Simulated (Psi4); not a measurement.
**Cl2 (chlorine), step by step**

Wanted: a geometry optimisation (SVWN-RPA/def2-SVP), then vibrational wavenumbers (SVWN-RPA/def2-SVP), then a single-point energy (MP2-F12/cc-pVDZ-F12) of Cl2 (chlorine). 

Program for the calculation: Psi4 1.11.

**Experimental background.**

From Huber and Herzberg, Constants of Diatomic Molecules, for the gas: bond length 1.9879 Å; harmonic wavenumber 559.72 cm⁻¹.

The results are compared with them further down.

### 1 Starting point

Cl2 has 2 atoms, charge 0, and is taken as a singlet. As SMILES, `ClCl`. The coordinates come from a PBE0-D4/def2-TZVP relaxation. The run starts from this shape.

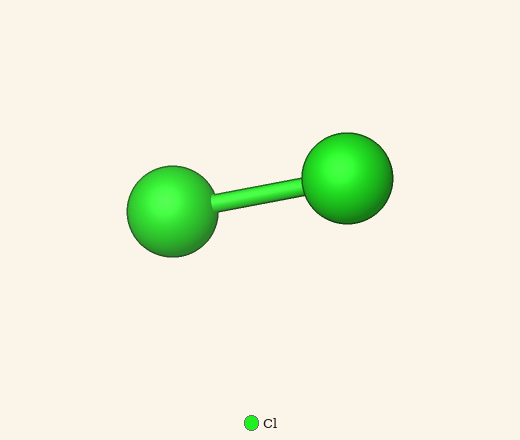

Viewed from a chosen angle; chlorine green.

### 2 A structure relaxation at SVWN-RPA/def2-SVP (density fitting) (run 1)

The input, job.dat:

```
memory 1600 mb

molecule mol {
  0 1
  Cl     1.59812249    -0.53214688     0.81938525
  Cl    -1.59812249     0.53214688    -0.81938525
  units bohr
}

set {
  geom_maxiter 60
}

result, w = optimize("svwn/def2-SVP", return_wfn=True)
print_variables()
```

On the command line:

```bash
$ psi4 job.dat job.out -n 1
```

job.out:

```text
Psi4 1.11 release

gradient() will perform analytic gradient computation.

   => Loading Basis Set <=

    Name: DEF2-SVP
    Role: ORBITAL
    Keyword: BASIS

         ---------------------------------------------------------
                                   SCF
                              RKS Reference
                        1 Threads,   1525 MiB Core
         ---------------------------------------------------------

  ==> Geometry <==

    Molecular point group: d2h
    Full point group: D_inf_h

    Geometry (in Bohr), charge = 0, multiplicity = 1:

       Center              X                  Y                   Z               Mass
    ------------   -----------------  -----------------  -----------------  -----------------
         CL           1.873117183428     0.000000000000     0.000000000000    34.968852682000
         CL          -1.873117183428    -0.000000000000     0.000000000000    34.968852682000

  Running in d2h symmetry.

  Rotational constants: A = ************  B =      0.24533  C =      0.24533 [cm^-1]
  Rotational constants: A = ************  B =   7354.84727  C =   7354.84727 [MHz]
  Nuclear repulsion =   77.144132400468280

  Charge       = 0
  Multiplicity = 1
  Electrons    = 34
  Nalpha       = 17
  Nbeta        = 17

  ==> Algorithm <==

  SCF Algorithm Type is DF.
  DIIS enabled.
  MOM disabled.
  Fractional occupation disabled.
  Guess Type is SAD.
  Energy threshold   = 1.00e-08
  Density threshold  = 1.00e-08
  Integral threshold = 1.00e-12

  ==> Primary Basis <==

  Basis Set: DEF2-SVP
    Blend: DEF2-SVP
    Number of shells: 16
    Number of basis functions: 36
    Number of Cartesian functions: 38
    Spherical Harmonics?: true
    Max angular momentum: 2

  ==> DFT Potential <==

   => LibXC <=

    Version 7.1.2

   => Composite Functional: SVWN <=

    Slater exchange
    Vosko, Wilk & Nusair (VWN5_RPA)

    Deriv               =              1
    GGA                 =          FALSE
    Meta                =          FALSE

    Exchange Hybrid     =          FALSE
    MP2 Hybrid          =          FALSE

   => Exchange Functionals <=

    1.0000         XC_LDA_X

   => Correlation Functionals <=

    1.0000   XC_LDA_C_VWN_RPA

   => LibXC Density Thresholds  <==

    XC_LDA_C_VWN_RPA:  1.00E-15
    XC_LDA_X:  1.00E-15

   => Molecular Quadrature <=

    Radial Scheme          =       TREUTLER
    Pruning Scheme         =           NONE
    Nuclear Scheme         =       TREUTLER

    Blocking Scheme        =         OCTREE
    BS radius alpha        =              1
    Pruning alpha          =              1
    Radial Points          =             75
    Spherical Points       =            302
    Total Points           =          39122
    Total Blocks           =            368
    Max Points             =            255
    Max Functions          =             35
    Weights Tolerance      =       1.00E-15

   => Loading Basis Set <=

    Name: (DEF2-SVP AUX)
    Role: JKFIT
    Keyword: DF_BASIS_SCF

  ==> Integral Setup <==

  DFHelper Memory: AOs need 0.003 GiB; user supplied 1.109 GiB.
  SCF_SUBTYPE=INCORE selected. In-core MEM_DF algorithm will be used.
  Using in-core AOs.

  ==> MemDFJK: Density-Fitted J/K Matrices <==

    J tasked:                   Yes
    K tasked:                    No
    wK tasked:                   No
    Memory [MiB]:              1135
    Algorithm:                 Core
    Schwarz Cutoff:           1E-12
    Mask sparsity (%):       1.3889
    Fitting Condition:        1E-10

   => Auxiliary Basis Set <=

  Basis Set: (DEF2-SVP AUX)
    Blend: DEF2-UNIVERSAL-JKFIT
    Number of shells: 76
    Number of basis functions: 256
    Number of Cartesian functions: 310
    Spherical Harmonics?: true
    Max angular momentum: 4

  Cached 100.0% of DFT collocation blocks in 0.009 [GiB].

  Minimum eigenvalue in the overlap matrix is 5.3575804811E-02.
  Reciprocal condition number of the overlap matrix is 2.0621227475E-02.
    Using symmetric orthogonalization.

  ==> Pre-Iterations <==

  SCF Guess: Superposition of Atomic Densities via on-the-fly atomic UHF (no occupation information).

   -------------------------
    Irrep   Nso     Nmo
   -------------------------
     Ag         9       9
     B1g        4       4
     B2g        4       4
     B3g        1       1
     Au         1       1
     B1u        4       4
     B2u        4       4
     B3u        9       9
   -------------------------
    Total      36      36
   -------------------------

  ==> Iterations <==

                           Total Energy        Delta E     RMS |[F,P]|

   @DF-RKS iter SAD:  -917.78356684657058   -9.17784e+02   0.00000e+00
   @DF-RKS iter   1:  -917.77110363034308    1.24632e-02   1.17119e-02 DIIS/ADIIS
   @DF-RKS iter   2:  -917.78011073081552   -9.00710e-03   7.39713e-03 DIIS/ADIIS
   @DF-RKS iter   3:  -917.78561338454267   -5.50265e-03   4.31350e-04 DIIS/ADIIS
   @DF-RKS iter   4:  -917.78563367019149   -2.02856e-05   2.32862e-05 DIIS
   @DF-RKS iter   5:  -917.78563372811300   -5.79215e-08   7.13388e-06 DIIS
   @DF-RKS iter   6:  -917.78563373431007   -6.19707e-09   5.93851e-08 DIIS
   @DF-RKS iter   7:  -917.78563373431075   -6.82121e-13   1.52977e-09 DIIS
  Energy and wave function converged.

  ==> Post-Iterations <==

   Electrons on quadrature grid:
      Ntotal   =   33.9999990587 ; deviation = -9.413e-07

    Orbital Energies [Eh]
    ---------------------

    Doubly Occupied:

[... 23 lines left out ...]
  @DF-RKS Final Energy:  -917.78563373431075
[... 4 lines left out ...]
    One-Electron Energy =               -1423.3516305608552557
[... 1 line left out ...]
    DFT Exchange-Correlation Energy =     -54.1781118718960286
[... 1 line left out ...]
    VV10 Nonlocal Energy =                  0.0000000000000000
[... 15 lines left out ...]
 Dipole X            :          0.0000000            0.0000000            0.0000000
[... 1 line left out ...]
 Dipole Z            :          0.0000000            0.0000000            0.0000000
[... 104 lines left out ...]
	                                 ==> Convergence Check <==
[... 6 lines left out ...]
	   Step    Total Energy     Delta E     Max Force     RMS Force      Max Disp      RMS Disp   ~
[... 73 lines left out ...]
    Weights Tolerance      =       1.00E-15
[... 48 lines left out ...]
   @DF-RKS iter   0:  -917.77943394275474   -9.17779e+02   2.78752e-03
[... 1 line left out ...]
   @DF-RKS iter   2:  -917.78599311220114    7.33500e-06   5.57787e-04 DIIS/ADIIS
[... 1 line left out ...]
   @DF-RKS iter   4:  -917.78603102108502   -8.89638e-08   7.81359e-07 DIIS
[... 1 line left out ...]
   @DF-RKS iter   6:  -917.78603102115778   -3.41061e-13   3.95704e-10 DIIS
[... 7 lines left out ...]
    Final Occupation by Irrep:
[... 9 lines left out ...]
    Nuclear Repulsion Energy =             76.3473721060927772
[... 1 line left out ...]
    Two-Electron Energy =                 481.8024687570232913
[... 1 line left out ...]
    Empirical Dispersion Energy =           0.0000000000000000
[... 1 line left out ...]
    Total Energy =                       -917.7860310211577826
[... 15 lines left out ...]
 Dipole Y            :          0.0000000            0.0000000            0.0000000
[... 40 lines left out ...]
    Weights Tolerance      =       1.00E-15
[... 35 lines left out ...]
	Measures of convergence in internal coordinates in au.
[... 6 lines left out ...]
	  Convergence Criteria     1.00e-06 *    3.00e-04 *             o    1.20e-03 *             o
[... 80 lines left out ...]
                           Total Energy        Delta E     RMS |[F,P]|
[... 2 lines left out ...]
   @DF-RKS iter   1:  -917.78611119952097   -4.93571e-03   3.76390e-04 DIIS/ADIIS
[... 1 line left out ...]
   @DF-RKS iter   3:  -917.78612850208140   -2.17832e-05   2.07729e-05 DIIS
[... 1 line left out ...]
   @DF-RKS iter   5:  -917.78612854523226   -5.27507e-11   1.98618e-08 DIIS
[... 1 line left out ...]
  Energy and wave function converged.
[... 12 lines left out ...]
  @DF-RKS Final Energy:  -917.78612854523203
[... 4 lines left out ...]
    One-Electron Energy =               -1420.5833995360858353
[... 1 line left out ...]
    DFT Exchange-Correlation Energy =     -54.1637570058899627
[... 1 line left out ...]
    VV10 Nonlocal Energy =                  0.0000000000000000
[... 15 lines left out ...]
 Dipole X            :          0.0000000            0.0000000            0.0000000
[... 1 line left out ...]
 Dipole Z            :          0.0000000            0.0000000            0.0000000
[... 73 lines left out ...]
	                                 ==> Convergence Check <==
[... 6 lines left out ...]
	   Step    Total Energy     Delta E     Max Force     RMS Force      Max Disp      RMS Disp
[... 65 lines left out ...]
                           Total Energy        Delta E     RMS |[F,P]|
[... 2 lines left out ...]
   @DF-RKS iter   1:  -917.78612906471142   -4.48876e-04   3.37196e-05 DIIS
[... 1 line left out ...]
   @DF-RKS iter   3:  -917.78612920365345   -1.75976e-07   1.79132e-06 DIIS
[... 1 line left out ...]
   @DF-RKS iter   5:  -917.78612920397347   -1.13687e-13   1.67267e-09 DIIS
[... 29 lines left out ...]
    Final Occupation by Irrep:
[... 5 lines left out ...]
  @DF-RKS Final Energy:  -917.78612920397347

   => Energetics <=

    Nuclear Repulsion Energy =             75.7002285617551252
    One-Electron Energy =               -1420.4778184134077037
    Two-Electron Energy =                 481.1546814501169820
    DFT Exchange-Correlation Energy =     -54.1632208024379409
    Empirical Dispersion Energy =           0.0000000000000000
    VV10 Nonlocal Energy =                  0.0000000000000000
    Total Energy =                       -917.7861292039734735

Computation Completed

Properties will be evaluated at   0.000000,   0.000000,   0.000000 [a0]

Properties computed using the SCF density matrix

 Multipole Moments:

 ------------------------------------------------------------------------------------
     Multipole            Electronic (a.u.)      Nuclear  (a.u.)        Total (a.u.)
 ------------------------------------------------------------------------------------

 L = 1.  Multiply by 2.5417464519 to convert [e a0] to [Debye]
 Dipole X            :          0.0000000            0.0000000            0.0000000
 Dipole Y            :          0.0000000            0.0000000            0.0000000
 Dipole Z            :          0.0000000            0.0000000            0.0000000
 Magnitude           :                                                    0.0000000

 ------------------------------------------------------------------------------------

	total time  =          0 seconds =       0.00 minutes

         ------------------------------------------------------------
                                   SCF GRAD
         ------------------------------------------------------------

  ==> Geometry <==

    Molecular point group: d2h
    Full point group: D_inf_h

    Geometry (in Bohr), charge = 0, multiplicity = 1:

       Center              X                  Y                   Z               Mass
    ------------   -----------------  -----------------  -----------------  -----------------
         CL           1.908844963158     0.000000000000     0.000000000000    34.968852682000
         CL          -1.908844963158    -0.000000000000     0.000000000000    34.968852682000

  Nuclear repulsion =   75.700228561755125

   => Molecular Quadrature <=

    Radial Scheme          =       TREUTLER
    Pruning Scheme         =           NONE
    Nuclear Scheme         =       TREUTLER

    Blocking Scheme        =         OCTREE
    BS radius alpha        =              1
    Pruning alpha          =              1
    Radial Points          =             75
    Spherical Points       =            302
    Total Points           =          39124
    Total Blocks           =            362
    Max Points             =            255
    Max Functions          =             35
    Weights Tolerance      =       1.00E-15

  -Total Gradient:
     Atom            X                  Y                   Z
    ------   -----------------  -----------------  -----------------
       1       -0.000048402306    -0.000000000000     0.000000000000
       2        0.000048402306     0.000000000000     0.000000000000

	total time  =          1 seconds =       0.02 minutes

    			-----------------------------------------

    			 OPTKING 3.0: for geometry optimizations

    			        with contributions from

    			-----------------------------------------

	                            ===> Fragment 1 <==

	 Z (Atomic Numbers)          Masses                          Geom
	      17.000000            34.968853          1.90884496  0.00000000  0.00000000
	      17.000000            34.968853         -1.90884496 -0.00000000  0.00000000

	 - Coordinate -           - BOHR/RAD -       - ANG/DEG -
	 R(1,2)           =         3.817690           2.020235

	        --- Internal Coordinate Step in ANG or DEG, aJ/ANG or AJ/DEG ---
	-------------------------------------------------------------------------------
	           Coordinate      Previous         Force          Change          New
	           ----------      --------        ------          ------        ------
	               R(1,2)       2.02023        0.00040        0.00013       2.02036
	-------------------------------------------------------------------------------

	                                 ==> Convergence Check <==

	Measures of convergence in internal coordinates in au.

	Criteria marked as inactive (o), active & met (*), and active & unmet ( ).

	----------------------------------------------------------------------------------------------
	   Step    Total Energy     Delta E     Max Force     RMS Force      Max Disp      RMS Disp
	----------------------------------------------------------------------------------------------
	  Convergence Criteria     1.00e-06 *    3.00e-04 *             o    1.20e-03 *             o
	----------------------------------------------------------------------------------------------
	     4    -917.78612920   -6.59e-07 *    4.84e-05 *    4.84e-05 o    2.42e-04 *    2.42e-04 o  ~
	----------------------------------------------------------------------------------------------

Next Geometry in Ang
	Fragment 1 (Ang)

	   Cl   1.0101811759   0.0000000000   0.0000000000
	   Cl  -1.0101811759  -0.0000000000   0.0000000000

    Final optimized geometry and variables:
    Molecular point group: d2h
    Full point group: D_inf_h

    Geometry (in Bohr), charge = 0, multiplicity = 1:

    CL           1.908844963158     0.000000000000     0.000000000000
    CL          -1.908844963158    -0.000000000000     0.000000000000

  Variable Map:
  ----------------------------------------------------------------------------
  "CURRENT ENERGY"              =>    -917.786129203973
  "CURRENT REFERENCE ENERGY"    =>    -917.786129203973
  "DD SOLVATION ENERGY"         =>       0.000000000000
  "DFT FUNCTIONAL TOTAL ENERGY" =>    -917.786129203973
  "DFT TOTAL ENERGY"            =>    -917.786129203973
  "DFT VV10 ENERGY"             =>       0.000000000000
  "DFT XC ENERGY"               =>     -54.163220802438
  "GRID ELECTRONS ALPHA"        =>      16.999999099303
  "GRID ELECTRONS BETA"         =>      16.999999099303
  "GRID ELECTRONS TOTAL"        =>      33.999998198606
  "NUCLEAR REPULSION ENERGY"    =>      75.700228561755
  "ONE-ELECTRON ENERGY"         =>   -1420.477818413408
  "OPTIMIZATION ITERATIONS"     =>       4.000000000000
  "PCM POLARIZATION ENERGY"     =>       0.000000000000
  "PE ENERGY"                   =>       0.000000000000
  "SCF ITERATION ENERGY"        =>    -917.786129203973
  "SCF ITERATIONS"              =>       5.000000000000
  "SCF TOTAL ENERGY"            =>    -917.786129203973
  "TWO-ELECTRON ENERGY"         =>     481.154681450117
  "XC GRID RADIAL POINTS"       =>      75.000000000000
  "XC GRID SPHERICAL POINTS"    =>     302.000000000000
  "XC GRID TOTAL POINTS"        =>   39124.000000000000

  Array Variable Map:
  ----------------------------------------------------------------------------
  "CURRENT DIPOLE"              =>       0.000000000000 ... 0.000000000000 1 by 3
  "CURRENT GRADIENT"            =>      -0.000048402306 ... 0.000000000000 2 by 3
  "DFT TOTAL GRADIENT"          =>      -0.000048402306 ... 0.000000000000 2 by 3
  "SCF DIPOLE"                  =>       0.000000000000 ... 0.000000000000 1 by 3
  "SCF TOTAL ENERGIES"          =>    -917.785680188866 ... -917.786129203973 1 by 6
  "SCF TOTAL GRADIENT"          =>      -0.000048402306 ... 0.000000000000 2 by 3

    Psi4 run time: 0:00:05.48

[set-up sections that repeat, and orbital energies of the middle runs, are left out above]
```

Standard output:

```text
Optimizer: Optimization complete!
```

Run time: 7.8 s. Hardware: 1 thread of Intel Xeon Platinum 8259CL at 2.50GHz (Skylake/Cascade Lake), shared host; peak memory 0.23 GiB.

Steps, from the record of the run:

```csv
step,energy from the first frame kept (eV),largest force (eV/Å)
0,0.0000,0.7386
1,-0.0108,0.3190
2,-0.0135,0.0276
3,-0.0135,0.0025
```

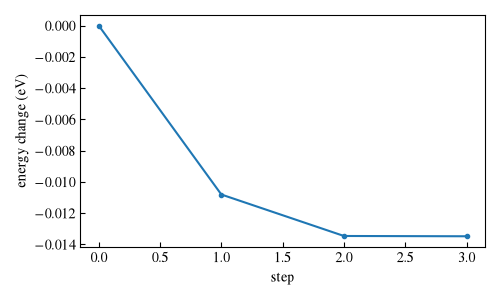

Energy along the run.

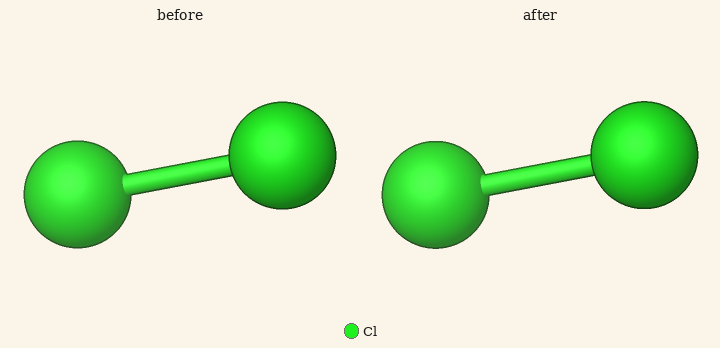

Before and after, at one scale.

After the run. Bond lengths: Cl1–Cl2 2.020 Å.

(Part 1 of 2 ends here.)
